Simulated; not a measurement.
# A hop: V_Ba in BaH₂

A Ba vacancy in BaH₂ (Pnma), in a supercell of 96 atoms with charge −2. A path for a Ba atom between two relaxed sites was found by the nudged elastic band method with five images, the highest of which climbs to the saddle (PBEsol). Points are images; the line only guides the eye.

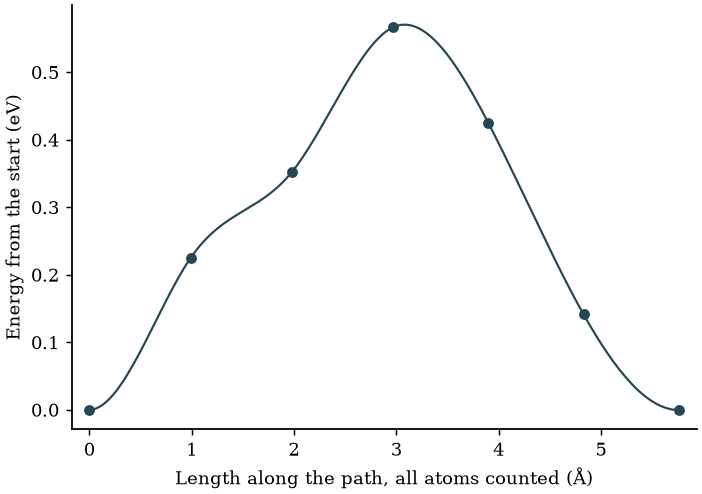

The barrier is 0.57 eV, the same both ways to within 0.01 eV. At the highest image the moving Ba atom is 2.52 Å from its nearest neighbour, an H atom, against 2.50 Å at the start. With an assumed attempt frequency of 10¹³ per second, that means about 730000 hops per second at 400 K. Charged cells stand in a uniform background.

Unless a measurement is named, the values are calculated.

Measured cost: 28 s on 1 × NVIDIA GB200 with 32 threads of Arm Neoverse V2, shared host (nudged elastic band, PBEsol, Ba31H64, 95 atoms, charge -2, k-mesh 1×1×1, cutoff 420 eV).
